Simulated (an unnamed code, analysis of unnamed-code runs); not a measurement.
## V_O (site 2) (0) in a 64-atom cell of Li3VO4 (Pmn2_1)

One charge state (0) of a vacancy in Li3VO4 (Pmn2_1), run in a cell of 64 host atoms with 1 O taken out.

Calculated with the unnamed code; plane-wave PAW DFT, r2SCAN; relaxation and single points of a defect supercell.

**1. The structure**

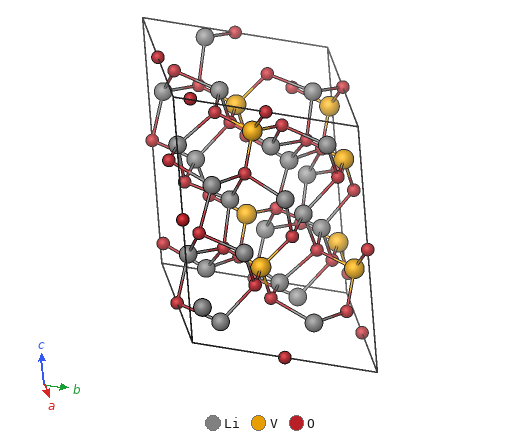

The cell as given, slightly off an axis (lithium grey, vanadium orange, oxygen red). Bonds to atoms that aren't drawn are left out. Some periodic images of atoms are drawn too.

The cell holds 63 atoms: 24 Li, 8 V and 31 O. Its edges and angles: a = 9.645 Å, b = 9.645 Å, c = 9.645 Å, α = 98.7°, β = 111.7°, γ = 118.6°. It derives from Li3VO4 (space group Pmn2_1). Nearest the centre at fractional (0.370, 0.555, 0.316): V30 at 1.71 Å, Li10 at 1.96 Å, Li5 at 1.96 Å, Li20 at 1.98 Å, O62 at 2.78 Å, O45 at 2.82 Å, O50 at 2.82 Å, Li17 at 2.96 Å.

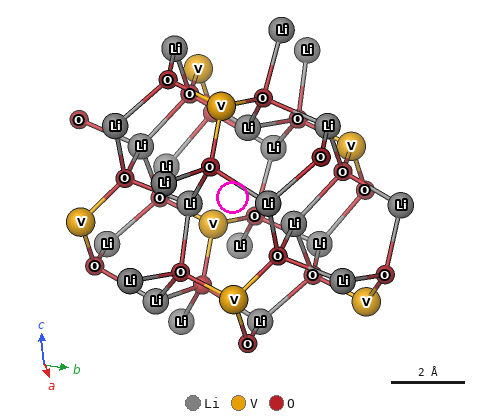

The atoms within 5 Å of the centre. A ring marks the centre wherever it is empty.

The host's dielectric constants go in as inputs: (3.25, 3.13, 3.33) for the electrons alone, (6.65, 6.29, 7.70) with the ions, from a response run on this crystal (DFPT, PBEsol) at that run's own cell.

The cell's shortest repeat is 9.6 Å.

**2. Relaxation, r2SCAN**

Random displacements of about 0.08 Å break the site symmetry at the start, so that the relaxation can reach a distorted minimum if there is one. Forces are taken at the zone centre alone.

q0.relax_smeared/input.yaml

```yaml
crystal:
  lattice:
    - [-6.2844869, 5.41217484, 4.92432157]
    - [6.2844869, -5.41217484, 4.92432157]
    - [6.2844869, 5.41217484, -4.92432157]
  atoms:
    - { symbol: Li, position: [0.33880378, 0.1286478, 0.4576723] }
    - { symbol: Li, position: [0.33880378, 0.6286478, 0.9576723] }
    - { symbol: Li, position: [0.83880378, 0.1286478, 0.9576723] }
    - { symbol: Li, position: [0.83880378, 0.6286478, 0.4576723] }
    - { symbol: Li, position: [0.42097551, 0.38113148, 0.2923277] }
    - { symbol: Li, position: [0.42097551, 0.88113148, 0.7923277] }
    - { symbol: Li, position: [0.92097551, 0.38113148, 0.7923277] }
    - { symbol: Li, position: [0.92097551, 0.88113148, 0.2923277] }
    - { symbol: Li, position: [0.42097551, 0.1286478, 0.03984402] }
    - { symbol: Li, position: [0.42097551, 0.6286478, 0.53984402] }
    - { symbol: Li, position: [0.92097551, 0.1286478, 0.53984402] }
    - { symbol: Li, position: [0.92097551, 0.6286478, 0.03984402] }
    - { symbol: Li, position: [0.33880378, 0.38113148, 0.71015598] }
    - { symbol: Li, position: [0.33880378, 0.88113148, 0.21015598] }
    - { symbol: Li, position: [0.83880378, 0.38113148, 0.21015598] }
    - { symbol: Li, position: [0.83880378, 0.88113148, 0.71015598] }
    - { symbol: Li, position: [0.08879909, 0.25507527, 0.33372382] }
    - { symbol: Li, position: [0.08879909, 0.75507527, 0.83372382] }
    - { symbol: Li, position: [0.58879909, 0.25507527, 0.83372382] }
    - { symbol: Li, position: [0.58879909, 0.75507527, 0.33372382] }
    - { symbol: Li, position: [0.17135144, 0.25507527, 0.91627618] }
    - { symbol: Li, position: [0.17135144, 0.75507527, 0.41627618] }
    - { symbol: Li, position: [0.67135144, 0.25507527, 0.41627618] }
    - { symbol: Li, position: [0.67135144, 0.75507527, 0.91627618] }
    - { symbol: V, position: [0.08542571, 0.00055378, 0.08487193] }
    - { symbol: V, position: [0.08542571, 0.50055378, 0.58487193] }
    - { symbol: V, position: [0.58542571, 0.00055378, 0.58487193] }
    - { symbol: V, position: [0.58542571, 0.50055378, 0.08487193] }
    - { symbol: V, position: [0.16568185, 0.00055378, 0.66512807] }
    - { symbol: V, position: [0.16568185, 0.50055378, 0.16512807] }
    - { symbol: V, position: [0.66568185, 0.00055378, 0.16512807] }
    - { symbol: V, position: [0.66568185, 0.50055378, 0.66512807] }
    - { symbol: O, position: [0.215324, 0.16780963, 0.27225505] }
    - { symbol: O, position: [0.215324, 0.66780963, 0.77225505] }
    - { symbol: O, position: [0.715324, 0.16780963, 0.77225505] }
    - { symbol: O, position: [0.715324, 0.66780963, 0.27225505] }
    - { symbol: O, position: [0.41329256, 0.32699983, 0.08629273] }
    - { symbol: O, position: [0.41329256, 0.82699983, 0.58629273] }
    - { symbol: O, position: [0.91329256, 0.32699983, 0.58629273] }
    - { symbol: O, position: [0.91329256, 0.82699983, 0.08629273] }
    - { symbol: O, position: [0.215324, 0.44306896, 0.54751438] }
    - { symbol: O, position: [0.215324, 0.94306896, 0.04751438] }
    - { symbol: O, position: [0.715324, 0.44306896, 0.04751438] }
    - { symbol: O, position: [0.715324, 0.94306896, 0.54751438] }
    - { symbol: O, position: [0.14555458, 0.44306896, 0.97774495] }
    - { symbol: O, position: [0.14555458, 0.94306896, 0.47774495] }
    - { symbol: O, position: [0.64555458, 0.44306896, 0.47774495] }
    - { symbol: O, position: [0.64555458, 0.94306896, 0.97774495] }
    - { symbol: O, position: [0.14555458, 0.16780963, 0.70248562] }
    - { symbol: O, position: [0.14555458, 0.66780963, 0.20248562] }
    - { symbol: O, position: [0.64555458, 0.16780963, 0.20248562] }
    - { symbol: O, position: [0.64555458, 0.66780963, 0.70248562] }
    - { symbol: O, position: [0.37026709, 0.05461125, 0.81565584] }
    - { symbol: O, position: [0.37026709, 0.55461125, 0.31565584] }
    - { symbol: O, position: [0.87026709, 0.05461125, 0.31565584] }
    - { symbol: O, position: [0.87026709, 0.55461125, 0.81565584] }
    - { symbol: O, position: [0.4889554, 0.05461125, 0.43434416] }
    - { symbol: O, position: [0.4889554, 0.55461125, 0.93434416] }
    - { symbol: O, position: [0.9889554, 0.05461125, 0.93434416] }
    - { symbol: O, position: [0.9889554, 0.55461125, 0.43434416] }
    - { symbol: O, position: [0.4907071, 0.32699983, 0.66370727] }
    - { symbol: O, position: [0.4907071, 0.82699983, 0.16370727] }
    - { symbol: O, position: [0.9907071, 0.32699983, 0.16370727] }
    - { symbol: O, position: [0.9907071, 0.82699983, 0.66370727] }
  supercell: [1, 1, 1]
  defects: [{ vacancy: 53 }]
basis:
  ecutwfc: 500
  xc_grid: 2
hamiltonian:
  xc: r2scan
kpoints:
  mp_grid: { grid: [1, 1, 1] }
scf:
  occupations: { method: fermi_dirac, width: 0.01 }
  max_iter: 80
output:
  forces: true
  charged_corrections: { epsilon: [3.25, 3.13, 3.33], static_epsilon: [6.65, 6.29, 7.7] }
relax:
  f_tol: 0.01
  max_steps: 80
  random_displacement: { amplitude: 0.08, seed: 8 }
checkpoint:
  write: "../q0.relax_smeared.run"
  compress: false
  write_wavefunctions: true
  write_every: 100000
```

Started as:

```sh
> dft run input.yaml --threads 4 --pin off --max-ram 7536MiB --backend cpu --events-out ev --progress --plain --runs-dir out
```

Numbers of over 12 decimals in the logs are rounded to 6 here.

Log:

```text
[... repeated set-up lines and file paths are left out, and long positions are rounded to six places ...]
Engine: dft, x86_64-unknown-linux-gnu
Pseudopotentials: kind: paw
Pseudopotential: Li, paw, valence charge 3, recommended cutoff 500 eV (meta_gga), Li.paw
Pseudopotential: V, paw, valence charge 13, recommended cutoff 500 eV (meta_gga), V.paw
Pseudopotential: O, paw, valence charge 6, recommended cutoff 500 eV (meta_gga), O.paw
Functional definition: r2SCAN
  parameter k0 = 0.174
  parameter k1 = 0.065
  parameter a1 = 4.9479
  exchange = r2scan_x(k0 = k0, k1 = k1, a1 = a1)
  correlation = r2scan_c
Crystal: 63 atoms, lattice volume = 669.959 Å³
Basis set: ecut = 500 eV, 16981 PW (Γ), exchange–correlation on 144×144×144 points (8 copies of the dense FFT grid, shifted against one another)
Bands: 244, of which v1, the nominal top of the filled ones, is band 181 counted from 1 (180 counted from 0)
Symmetry: 1 space group operations
k-points: 1
Non-local potential: Li, projectors of the file, l = 0: 3, l = 1: 2, l = 2: 1
Non-local potential: V, projectors of the file, l = 0: 3, l = 1: 2, l = 2: 3, l = 3: 1
Non-local potential: O, projectors of the file, l = 0: 2, l = 1: 2, l = 2: 1
PAW form: soft (Blöchl's): semilocal exchange-correlation on the pseudo side does not see the compensation charge
PAW frozen core: V, regenerated for the run's functional (the file was generated under x = pbe(κ = 0.804, μ = 0.219515), c = pbe(β = 0.066725))
PAW frozen core: O, regenerated for the run's functional (the file was generated under x = pbe(κ = 0.804, μ = 0.219515), c = pbe(β = 0.066725))
PAW one-centre angular grid: Li, 302 points (default); XC on 327 of its mesh's 2665 points in the sphere
PAW one-centre angular grid: V, 590 points (default); XC on 160 Gauss nodes
PAW one-centre angular grid: O, 302 points (default); XC on 160 Gauss nodes
Initial density: superposition of atomic densities (neutral atoms: chi_scale 0, normalization atom), corrected by the library's trained network
Initial wavefunctions: pseudopotential atomic-orbital guess
Functional: x = r2scan, c = r2scan; τ floored in thin density (d = 2e-4 eV/Å³)
SCF iter   1: F=—  HF=-45959.224343 eV  |F-HF|=—  |Δ(HF+E_count)|=         —  Δρ=2.51e-2  dr2=6.05e0  dr2_τ=2.91e0  ethr=1.77e-3  ⟨swp⟩=5.0  Hψ=802  notcnv=0  defer=36
preconditioner: auto → Resta (q_TF=auto, 2.462 Å⁻¹)  ε∞=4.2  [insulator: Δε(μ)=1.699 eV  Ē_g=12.769 eV  σ=0.010 eV  W_gap=1.00  n_scr=170 (ndim 8)  ℏωp=22.7 eV  f_vac=0.041  D(μ)=0.00/eV (n_scr^D=0)  ε∞_Penn≈4.2]
SCF iter   2: F=—  HF=-45960.317033 eV  |F-HF|=—  |Δ(HF+E_count)|=    1.09e0  Δρ=2.75e-2  dr2=5.47e0  dr2_τ=4.76e-1  ethr=1.67e-3  ⟨swp⟩=2.0  Hψ=434  notcnv=0  defer=59
SCF iter   3: F=—  HF=-45959.667706 eV  |F-HF|=—  |Δ(HF+E_count)|=   6.49e-1  Δρ=4.64e-3  dr2=2.73e-1  dr2_τ=8.35e-3  ethr=1.51e-3  ⟨swp⟩=2.0  Hψ=283  notcnv=0  defer=59
SCF iter   4: F=—  HF=-45959.636235 eV  |F-HF|=—  |Δ(HF+E_count)|=   3.15e-2  Δρ=4.99e-3  dr2=2.13e-1  dr2_τ=1.32e-2  ethr=7.55e-5  ⟨swp⟩=3.0  Hψ=305  notcnv=0  defer=59
SCF iter   5: F=—  HF=-45959.610316 eV  |F-HF|=—  |Δ(HF+E_count)|=   2.59e-2  Δρ=2.07e-3  dr2=3.96e-2  dr2_τ=2.07e-3  ethr=5.87e-5  ⟨swp⟩=2.0  Hψ=286  notcnv=0  defer=59
SCF iter   6: F=—  HF=-45959.605505 eV  |F-HF|=—  |Δ(HF+E_count)|=   4.81e-3  Δρ=8.00e-4  dr2=4.96e-3  dr2_τ=4.01e-4  ethr=1.09e-5  ⟨swp⟩=2.0  Hψ=283  notcnv=0  defer=59
SCF iter   7: F=—  HF=-45959.605358 eV  |F-HF|=—  |Δ(HF+E_count)|=   1.47e-4  Δρ=5.79e-4  dr2=2.44e-3  dr2_τ=1.99e-4  ethr=1.37e-6  ⟨swp⟩=2.0  Hψ=288  notcnv=0  defer=59
SCF iter   8: F=—  HF=-45959.605100 eV  |F-HF|=—  |Δ(HF+E_count)|=   2.58e-4  Δρ=2.29e-4  dr2=3.88e-4  dr2_τ=4.08e-5  ethr=6.73e-7  ⟨swp⟩=2.0  Hψ=281  notcnv=0  defer=59
SCF iter   9: F=—  HF=-45959.605132 eV  |F-HF|=—  |Δ(HF+E_count)|=   3.14e-5  Δρ=9.95e-5  dr2=6.98e-5  dr2_τ=5.83e-6  ethr=1.07e-7  ⟨swp⟩=2.0  Hψ=335  notcnv=0  defer=59
SCF iter  10: F=—  HF=-45959.605142 eV  |F-HF|=—  |Δ(HF+E_count)|=   1.05e-5  Δρ=6.31e-5  dr2=3.04e-5  dr2_τ=2.61e-6  ethr=1.93e-8  ⟨swp⟩=2.0  Hψ=331  notcnv=0  defer=59
SCF iter  11: F=—  HF=-45959.605142 eV  |F-HF|=—  |Δ(HF+E_count)|=   4.80e-7  Δρ=3.22e-5  dr2=7.53e-6  dr2_τ=7.45e-7  ethr=8.40e-9  ⟨swp⟩=2.0  Hψ=279  notcnv=0  defer=59
SCF iter  12: F=-45959.605142 eV  HF=-45959.605143 eV  |F-HF|=2.48e-7  |Δ(HF+E_count)|=   7.53e-7  Δρ=1.63e-5  dr2=1.62e-6  dr2_τ=1.60e-7  ethr=6.91e-10  ⟨swp⟩=3.0  Hψ=608  notcnv=0
SCF 1 converged in 12 iterations: F = -45959.605142 eV  dr2 = 1.62e-6
  greatest PAW one-centre occupation: 1.000 electrons in one spin orbital (limit 2), on the V atom at site 28 (counted from 0), in its partial waves of l = 0
relax step   1: F+E_penalty+E_count = -45959.60514241 eV  Δ(F+E_penalty+E_count) = +0.000e0 eV  max|allowed force component| = 4.899e0 eV/Å  Δτ_max = 0.0000 Å  (12 SCF iters, dr2 threshold 2.50e-6 eV, accepted)
[... the SCF cycles and remarks between the steps are left out from here to the last step ...]
relax step   2: F+E_penalty+E_count = -45962.12099674 eV  Δ(F+E_penalty+E_count) = -2.516e0 eV  max|allowed force component| = 1.996e0 eV/Å  Δτ_max = 0.1402 Å  (8 SCF iters, dr2 threshold 1.00e-4 eV, accepted)
relax step   3: F+E_penalty+E_count = -45962.81547166 eV  Δ(F+E_penalty+E_count) = -6.945e-1 eV  max|allowed force component| = 3.997e-1 eV/Å  Δτ_max = 0.2000 Å  (8 SCF iters, dr2 threshold 1.00e-4 eV, accepted)
relax step   4: F+E_penalty+E_count = -45962.87225124 eV  Δ(F+E_penalty+E_count) = -5.678e-2 eV  max|allowed force component| = 7.865e-2 eV/Å  Δτ_max = 0.0667 Å  (8 SCF iters, dr2 threshold 9.98e-6 eV, accepted)
relax step   5: F+E_penalty+E_count = -45962.87602903 eV  Δ(F+E_penalty+E_count) = -3.778e-3 eV  max|allowed force component| = 4.551e-2 eV/Å  Δτ_max = 0.0595 Å  (9 SCF iters, dr2 threshold 3.87e-7 eV, accepted)
relax step   6: F+E_penalty+E_count = -45962.87704217 eV  Δ(F+E_penalty+E_count) = -1.013e-3 eV  max|allowed force component| = 4.103e-3 eV/Å  Δτ_max = 0.0220 Å  (9 SCF iters, dr2 threshold 1.29e-7 eV, accepted)
iter 1 solved again at ethr=1.37e-11 eV; its pass at ethr=3.10e-3 eV (dr2=4.97e-8 eV) is discarded
SCF iter   1: F=—  HF=-45962.877042 eV  |F-HF|=—  |Δ(HF+E_count)|=         —  Δρ=2.56e-6  dr2=4.97e-8  dr2_τ=3.76e-9  ethr=1.37e-11  ⟨swp⟩=1.0  Hψ=673  notcnv=0  defer=47
SCF iter   2: F=-45962.877042 eV  HF=-45962.877042 eV  |F-HF|=2.76e-8  |Δ(HF+E_count)|=   1.85e-9  Δρ=2.15e-6  dr2=3.65e-8  dr2_τ=3.26e-9  ethr=1.37e-11  ⟨swp⟩=3.0  Hψ=578  notcnv=0
SCF 7 converged in 2 iterations: F = -45962.877042 eV  dr2 = 3.65e-8
relax step   7: F+E_penalty+E_count = -45962.87704218 eV  Δ(F+E_penalty+E_count) = -6.105e-9 eV  max|allowed force component| = 4.091e-3 eV/Å  Δτ_max = 0.0000 Å  (2 SCF iters, accepted)
NSCF: frozen V_eff on 1 k-points
the band table was solved once a step of the walk had ended and its energy, with any forces and stress, was formed, with the checks that follow a solve (917 applications of the Hamiltonian). They found nothing against the state; [...]
iter 1 solved again at ethr=1.01e-11 eV; its pass at ethr=3.10e-3 eV (dr2=3.65e-8 eV) is discarded
SCF iter   1: F=—  HF=-45962.877042 eV  |F-HF|=—  |Δ(HF+E_count)|=         —  Δρ=2.15e-6  dr2=3.65e-8  dr2_τ=3.26e-9  ethr=1.01e-11  ⟨swp⟩=1.0  Hψ=673  notcnv=0
SCF iter   2: F=-45962.877042 eV  HF=-45962.877042 eV  |F-HF|=3.09e-8  |Δ(HF+E_count)|=   1.73e-9  Δρ=2.13e-6  dr2=3.67e-8  dr2_τ=2.88e-9  ethr=1.01e-11  ⟨swp⟩=3.0  Hψ=578  notcnv=0
SCF 8 converged in 2 iterations: F = -45962.877042 eV  dr2 = 3.67e-8
NSCF: frozen V_eff on 1 k-points
the band table was solved once a step of the walk had ended and its energy, with any forces and stress, was formed, with the checks that follow a solve (735 applications of the Hamiltonian). They found nothing against the state; [...]
SCF converged after 2 iterations
Free energy (F): -45962.877042 eV
Harris-Foulkes:  -45962.877042 eV  (|F-HF|=3.09e-8)
Internal energy: -45962.877042 eV  (E = F + TS)
E sigma→0 (E₀):  -45962.877042 eV
Fermi energy:    6.418461 eV
--- Per-component energies (eV) ---
  E_band       = -5319.515947
  E_kinetic    = 8715.498830
  E_local      = -29178.933698  (includes V_loc(G=0)·N_el)
  E_nonlocal   = 265.363253
  E_hartree    = 11405.723403
  E_xc         = -3559.797602
  E_vxc        = -5152.204382  (∫ρ·V_xc dr)
  E_paw        = -14430.059501  (= ΣΔE_a)
  E_vpaw       = -3124.822707  (= ΣTr[D̂ρ^β])
  E_aug_tail   = 0.031816  (compensation charges beyond the density's cutoff)
  E_vtau       = 344.104880  (kinetic-family band-sum trace: ∫τ·v_τ [+ j·A + Jᵃ·Aᵃ] dr)
  E_ewald      = -19177.587128
  E_core_change = -3.116416  (= ΣΔE_core)
  E_smearing   = -0.000000  (= −TS)
  E_closure    = -0.000000  (closes the sum)
  Σ components = -45962.877042   (vs F -45962.877042, Δ=0.00e0)
--- Forces (eV/Å), atoms counted from 1 ---
  atom   1  Li     0.00087918     0.00025637    -0.00135646
  atom   2  Li    -0.00011339    -0.00039057    -0.00151481
  [... 2 atoms left out ...]
  atom   5  Li     0.00186676     0.00114952     0.00022240
  [... 4 atoms left out ...]
  atom  10  Li    -0.00119865     0.00143909     0.00052438
  [... 6 atoms left out ...]
  atom  17  Li     0.00031360    -0.00088946    -0.00355271
  [... 2 atoms left out ...]
  atom  20  Li    -0.00105896    -0.00198105     0.00063520
  [... 9 atoms left out ...]
  atom  30  V      0.00054918    -0.00332233     0.00092688
  [... 7 atoms left out ...]
  atom  38  O     -0.00190897     0.00040472    -0.00016291
  [... 6 atoms left out ...]
  atom  45  O     -0.00080067     0.00231078     0.00133820
  [... 4 atoms left out ...]
  atom  50  O      0.00113102     0.00204566     0.00185614
  [... 10 atoms left out ...]
  atom  61  O      0.00053331     0.00020683     0.00153689
  atom  62  O     -0.00021082     0.00410111    -0.00259038
  [... 1 atom left out ...]
  max |Σ_I F_I| component: 3.81e-4 eV/Å
--- Band table (eV) ---
  k-point 0: bands = ["-62.9940", "-62.9840", "-62.9836", "-62.9674", [... 236 left out ...] "13.8372", "14.1171", "14.2204", "14.2868"]
--- Relaxed structure (7 steps of the walk, 7 accepted, 0 SCFs on fresh bases) ---
  F+E_penalty+E_count = -45962.87704218 eV   max|allowed force component| = 4.091e-3 eV/Å
  atoms:
    - { symbol: Li, position: [0.338170, 0.125965, 0.458097] }
    - { symbol: Li, position: [0.339822, 0.627027, 0.957689] }
    [... 2 atoms left out ...]
    - { symbol: Li, position: [0.417030, 0.366017, 0.285697] }
    [... 4 atoms left out ...]
    - { symbol: Li, position: [0.417014, 0.629949, 0.549638] }
    [... 6 atoms left out ...]
    - { symbol: Li, position: [0.088904, 0.253249, 0.334286] }
    [... 2 atoms left out ...]
    - { symbol: Li, position: [0.606093, 0.773641, 0.331117] }
    [... 9 atoms left out ...]
    - { symbol: V, position: [0.141460, 0.493246, 0.146822] }
    [... 7 atoms left out ...]
    - { symbol: O, position: [0.414117, 0.827177, 0.588362] }
    [... 6 atoms left out ...]
    - { symbol: O, position: [0.151928, 0.441505, 0.974361] }
    [... 4 atoms left out ...]
    - { symbol: O, position: [0.151966, 0.676189, 0.209087] }
    [... 10 atoms left out ...]
    - { symbol: O, position: [0.490700, 0.828311, 0.161020] }
    - { symbol: O, position: [0.990173, 0.321290, 0.167516] }
    [... 1 atom left out ...]
```

Elapsed: 42 s, on 4 threads of Intel Xeon Platinum 8488C (Sapphire Rapids), shared host; peak memory 1.2 GiB.

Step by step:

```
step  energy less that of the first step (eV)  largest force component (eV/Å)
   1                                   0.0000                          4.8993
   2                                  -2.5159                          1.9964
   3                                  -3.2103                          0.3997
   4                                  -3.2671                          0.0787
   5                                  -3.2709                          0.0455
   6                                  -3.2719                          0.0041
   7                                  -3.2719                          0.0041
```

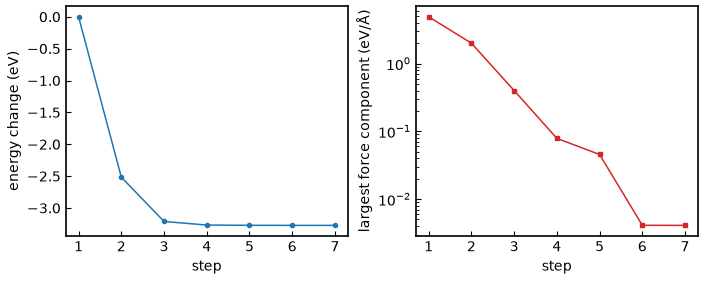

Energy and largest force along the relaxation.

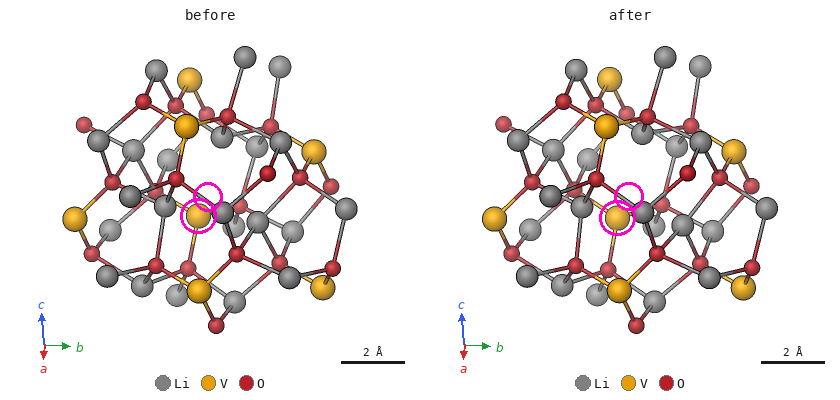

Before and after: the atoms that start within 5 Å of the centre. V30, which moves most, is ringed if it is among them. A ring with no atom in it marks the empty centre.

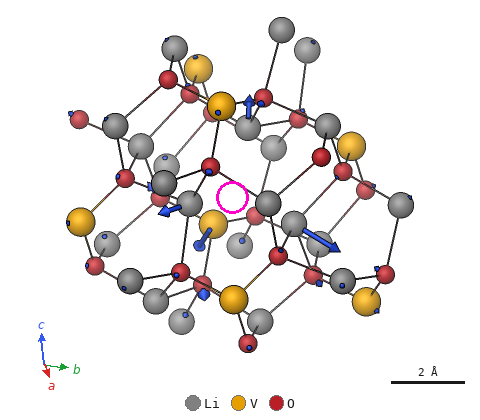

Displacements in the relaxation from the typed sites near the centre, exaggerated, the mean shift taken out; the longest in the cell stands for 0.21 Å. A ring marks the centre wherever it is empty.

The atoms that moved most (Å, from the sites as typed, ahead of the random displacement, the mean shift of all atoms taken out):

```
atom      dx      dy      dz  length
 V30   0.000  -0.196  -0.060   0.205
Li20   0.000  -0.027   0.194   0.196
Li10   0.103   0.019  -0.056   0.119
 Li5  -0.103   0.019  -0.056   0.119
 O50   0.062   0.019   0.045   0.079
 O45  -0.063   0.019   0.045   0.079
 O62   0.000   0.043  -0.045   0.062
 O61   0.000  -0.027   0.025   0.037
```

The largest force component ends at 0.0041 eV/Å, within the tolerance of 0.01 eV/Å. The energy fell by 3.27 eV, counted from the randomly displaced start.

The atoms nearest to the centre after the run:

```
atom  distance (Å)
 V30         1.916
Li10         2.065
 Li5         2.078
Li20         2.171
 O62         2.792
 O50         2.827
 O45         2.836
Li17         2.969
```

(Continued in part 2 of 2.)

[Logs are printed without paths, hosts, clocks, repeated set-up lines and the standing remarks that a program may print on its own settings, such as how far it seeks lower states.]

[Hosts, paths, dates, database ids (printed as entryN), source tags and the programs' standing remarks are cut or masked in the printed files.]

[A defect's name tells the site on which it was built; relaxed atoms can leave that site.]

[For some hosts the program warned that the k-mesh of the response run may be too coarse for force constants and the static dielectric constant; such warnings are not shown here.]
